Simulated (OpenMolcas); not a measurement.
Run report: Cr³⁺, multiconfigurational calculation

Cr³⁺, among 5 point charges of −2 e at 1.93 Å, trigonal bipyramid (D3h), axial distortion 1.11, whose field is part of the energies. Computed at this level: state-averaged SS-CASPT2, IPEA shift 0.25, imaginary shift 0.1 hartree, closed shells 3s 3p correlated, active space 3 electrons in the shell 3d, basis ANO-RCC-VTZP, DKH2 scalar Hamiltonian, spin-orbit coupling by RASSI with atomic mean-field integrals (OpenMolcas).

## Input
```
&GATEWAY
Coord
1

Cr 0.0 0.0 0.0
Basis=ANO-RCC-VTZP
Group=NoSym
NoMove
AngMom=0.0 0.0 0.0
AMFI
XField
5 Angstrom 0
1.930000 0.000000 0.000000 -2.000000
-0.965000 1.671429 0.000000 -2.000000
-0.965000 -1.671429 0.000000 -2.000000
0.000000 0.000000 2.142300 -2.000000
0.000000 0.000000 -2.142300 -2.000000
&SEWARD
&RASSCF
FileOrb=start.orb
Symmetry=1
Spin=4
nActEl=3 0 0
Inactive=9
Ras2=5
CIRoot=10 10 1
SDav=10
CIMx=300
Iter=120 100
PrWF=0.3
OrbListing=Nothing
MaxOrb=0
>>> COPY $Project.JobIph JOB001
&RASSCF
FileOrb=start.orb
Symmetry=1
Spin=2
nActEl=3 0 0
Inactive=9
Ras2=5
CIRoot=40 40 1
SDav=40
CIMx=300
Iter=120 100
PrWF=0.3
OrbListing=Nothing
MaxOrb=0
>>> COPY $Project.JobIph JOB002
&RASSI
NrOfJobIphs=2 10 40
1 2 3 4 5 6 7 8 9 10
1 2 3 4 5 6 7 8 9 10 11 12 13 14 15 16 17 18 19 20 21 22 23 24 25 26 27
28 29 30 31 32 33 34 35 36 37 38 39 40
IphNames
JOB001
JOB002
EJob
SpinOrbit
DIPRint=1.0
SOCoupling=1000.0
Subsets=2
Property=9
'ANGMOM' 1 'ANGMOM' 2 'ANGMOM' 3 'MLTPL  1' 1 'MLTPL  1' 2 'MLTPL  1' 3
'AMFI' 1 'AMFI' 2 'AMFI' 3
SOProperty=3
'ANGMOM' 1 'ANGMOM' 2 'ANGMOM' 3
>>> COPY JOB001 $Project.JobIph
&CASPT2
Multistate=10 1 2 3 4 5 6 7 8 9 10
NoMult
Frozen=5
IPEA=0.25
Imaginary=0.1
MaxIter=60
WThr=0.0 0.3 0.05
PrWF=0.5
NoMix
>>> COPY JOB002 $Project.JobIph
&CASPT2
Multistate=40 1 2 3 4 5 6 7 8 9 10 11 12 13 14 15 16 17 18 19 20 21 22
23 24 25 26 27 28 29 30 31 32 33 34 35 36 37 38 39 40
NoMult
Frozen=5
IPEA=0.25
Imaginary=0.1
MaxIter=60
WThr=0.0 0.3 0.05
PrWF=0.5
NoMix
```

The file start.orb holds starting orbitals from an earlier step. A driver script formed the levels outside the program, from RASSI's spin-orbit matrix and the CASPT2 energies (for multi-state variants, the effective Hamiltonian), averaged over the components of each term or state. The log and the time are those of the CASPT2 step.

Run as:
```bash
OMP_NUM_THREADS=1 MOLCAS_MEM=1689 MOLCAS_PROJECT=a pymolcas a.inp > a.log  # once for each step of the input, in one work folder
```

## The program's output (extracts)
```
--- CASPT2 ---
Orbital specifications:
      -----------------------

      Symmetry species                           1
                                                 a
      Frozen orbitals                            5
      Inactive orbitals                          4
      Active orbitals                            5
      Secondary orbitals                        45
      Deleted orbitals                           0
      Number of basis functions                 59
Type of calculation                        SS-CASPT2
      Fock operator                              state-specific
      IPEA shift                                 0.25
      Real shift                                 0.00
      Imaginary shift                            0.10
      The input orbitals will be transformed to quasi-canonical
Reference energy:       -1055.6897816711
      E2 (Non-variational):      -0.3352344360
      Shift correction:          -0.0000805775
      E2 (Variational):          -0.3353150136
      Total energy:           -1056.0250966847
      Residual norm:              0.0000000745
      Reference weight:           0.95682
      Contributions to the CASPT2 correlation energy
      Active & Virtual Only:         -0.0205933625
      One Inactive Excited:          -0.1530201130
      Two Inactive Excited:          -0.1616209605
Reference energy:       -1055.6897816708
      E2 (Non-variational):      -0.3345069969
      Shift correction:          -0.0000776212
      E2 (Variational):          -0.3345846182
      Total energy:           -1056.0243662890
      Residual norm:              0.0000000599
      Reference weight:           0.95712
      Contributions to the CASPT2 correlation energy
      Active & Virtual Only:         -0.0203653012
      One Inactive Excited:          -0.1525453812
      Two Inactive Excited:          -0.1615963144
::    CASPT2 Root  1     Total energy:  -1056.02509668
::    CASPT2 Root  2     Total energy:  -1056.02436629
::    CASPT2 Root  3     Total energy:  -1056.01673761
::    CASPT2 Root  4     Total energy:  -1056.01673815
::    CASPT2 Root  5     Total energy:  -1056.01377502
::    CASPT2 Root  6     Total energy:  -1056.01391395
::    CASPT2 Root  7     Total energy:  -1056.00913813
::    CASPT2 Root  8     Total energy:  -1055.95218527
::    CASPT2 Root  9     Total energy:  -1055.95218625
::    CASPT2 Root 10     Total energy:  -1055.95140489
--- CASPT2 ---
Orbital specifications:
      -----------------------

      Symmetry species                           1
                                                 a
      Frozen orbitals                            5
      Inactive orbitals                          4
      Active orbitals                            5
      Secondary orbitals                        45
      Deleted orbitals                           0
      Number of basis functions                 59
Type of calculation                        SS-CASPT2
      Fock operator                              state-specific
      IPEA shift                                 0.25
      Real shift                                 0.00
      Imaginary shift                            0.10
      The input orbitals will be transformed to quasi-canonical
Reference energy:       -1055.6042855543
      E2 (Non-variational):      -0.3498363095
      Shift correction:          -0.0000820443
      E2 (Variational):          -0.3499183538
      Total energy:           -1055.9542039080
      Residual norm:              0.0000005171
      Reference weight:           0.95181
      Contributions to the CASPT2 correlation energy
      Active & Virtual Only:         -0.0279037325
      One Inactive Excited:          -0.1579890783
      Two Inactive Excited:          -0.1639434987
Reference energy:       -1055.6042855543
      E2 (Non-variational):      -0.3498976394
      Shift correction:          -0.0000833073
      E2 (Variational):          -0.3499809467
      Total energy:           -1055.9542665010
      Residual norm:              0.0000004911
      Reference weight:           0.95177
      Contributions to the CASPT2 correlation energy
      Active & Virtual Only:         -0.0279047997
      One Inactive Excited:          -0.1580180115
      Two Inactive Excited:          -0.1639748283
::    CASPT2 Root  1     Total energy:  -1055.95420391
::    CASPT2 Root  2     Total energy:  -1055.95426650
::    CASPT2 Root  3     Total energy:  -1055.95426128
::    CASPT2 Root  4     Total energy:  -1055.95308655
::    CASPT2 Root  5     Total energy:  -1055.95308719
::    CASPT2 Root  6     Total energy:  -1055.95189301
::    CASPT2 Root  7     Total energy:  -1055.95194294
::    CASPT2 Root  8     Total energy:  -1055.94763535
::    CASPT2 Root  9     Total energy:  -1055.94748264
::    CASPT2 Root 10     Total energy:  -1055.93292909
::    CASPT2 Root 11     Total energy:  -1055.92942062
::    CASPT2 Root 12     Total energy:  -1055.92941195
::    CASPT2 Root 13     Total energy:  -1055.92757941
::    CASPT2 Root 14     Total energy:  -1055.92779008
::    CASPT2 Root 15     Total energy:  -1055.92380858
::    CASPT2 Root 16     Total energy:  -1055.92380919
::    CASPT2 Root 17     Total energy:  -1055.92654619
::    CASPT2 Root 18     Total energy:  -1055.92653798
::    CASPT2 Root 19     Total energy:  -1055.91912445
::    CASPT2 Root 20     Total energy:  -1055.91903408
::    CASPT2 Root 21     Total energy:  -1055.92043686
::    CASPT2 Root 22     Total energy:  -1055.91357588
::    CASPT2 Root 23     Total energy:  -1055.91343518
::    CASPT2 Root 24     Total energy:  -1055.91812975
::    CASPT2 Root 25     Total energy:  -1055.91812931
::    CASPT2 Root 26     Total energy:  -1055.91979681
::    CASPT2 Root 27     Total energy:  -1055.90569612
::    CASPT2 Root 28     Total energy:  -1055.90574539
::    CASPT2 Root 29     Total energy:  -1055.86247932
::    CASPT2 Root 30     Total energy:  -1055.86233580
```

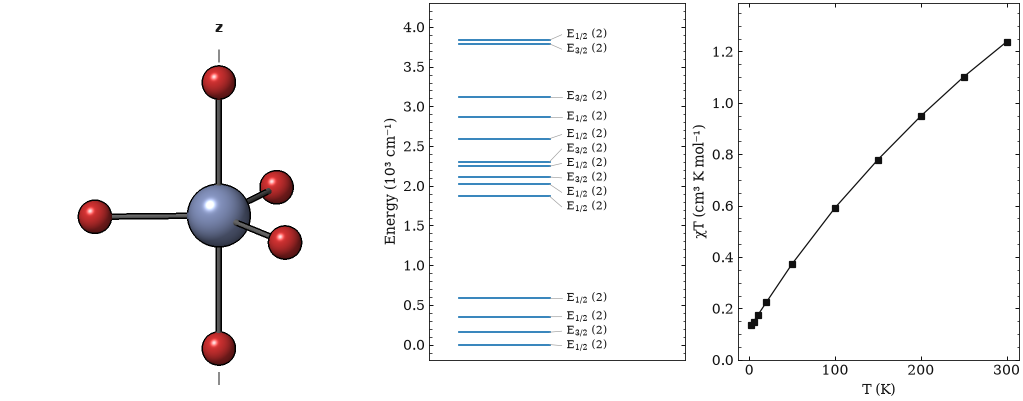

Fig. 1: Cr³⁺ (3d³) among 5 point charges of −2 e at 1.93 Å, arranged as: trigonal bipyramid (D3h), axial distortion 1.11, with its levels and susceptibility. Labels give the representation in O, Td, D4 or D3 as the site allows (double group for half-integer spin) where it could be assigned and, in brackets, the degeneracy; spin-free states, where drawn, share the zero of the spin-orbit levels. Powder susceptibility by Van Vleck's formula. The ground level is E₁/₂, a Kramers doublet, 100 % from states of spin multiplicity 4. Its principal g values are 0.02, 0.02 and 1.99, easy-axis. The next level lies at 156 cm⁻¹ (E₃/₂). χT is 0.134 cm³ K mol⁻¹ at 2 K and 1.24 at 300 K, an effective moment of 3.15 μB.

## Summary

- outcome: converged
- energy of the lowest spin-free term: −1056.02473 hartree
- energy of the lowest spin-orbit level: −1056.02622 hartree
- CASPT2 correlation energy: −0.3349 hartree
- largest spread among components of a term: 160.3 cm⁻¹
- lowest reference weight: 0.945
- hardware: 1 thread of Arm Neoverse V2, 240 GiB of memory available, shared host
- wall time: 14 s
- peak memory: 0.37 GiB

## Remarks

The components of ⁴E, which symmetry makes degenerate, are split by 160 cm⁻¹ in CASPT2. This is an artefact; the levels of such states rest on averages and are uncertain by about as much. Caveats: point charges lack covalency, field too small at true ligand charges.
